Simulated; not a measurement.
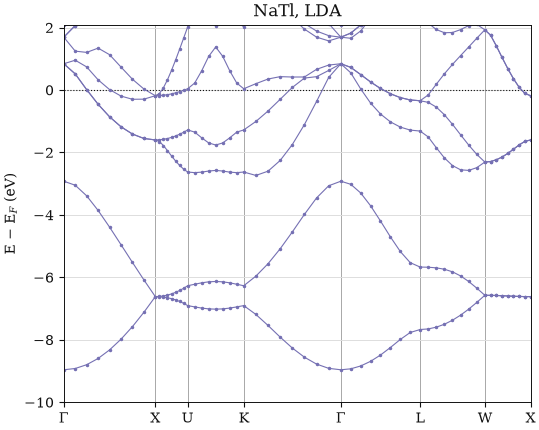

Band structure. Energies are counted from the Fermi level. The path runs straight from each named point to the next.

> What lattice type does the k path imply?

A face-centred cubic lattice: the path Γ–X–U–K–Γ–L–W–X runs through the special points of its Brillouin zone.

Structure: NaTl, space group Fd-3m (No. 227), 4 atoms in the cell.

Computed with an electronic-structure code: DFT, LDA, all-electron PAW with datasets made for the crystal, scalar-relativistic, no spin polarisation, 10×10×10 k mesh, 240 eV cutoff, Fermi-Dirac smearing of 0.05 eV.

> Does this material conduct, going by its bands?

A metal: 4 bands cross the Fermi level along this path.

Spin-orbit coupling is left out, which matters for Tl.

The run behind this (4 atoms in its input) took 24 s of wall time on one thread (processor not recorded). The program was a development build.
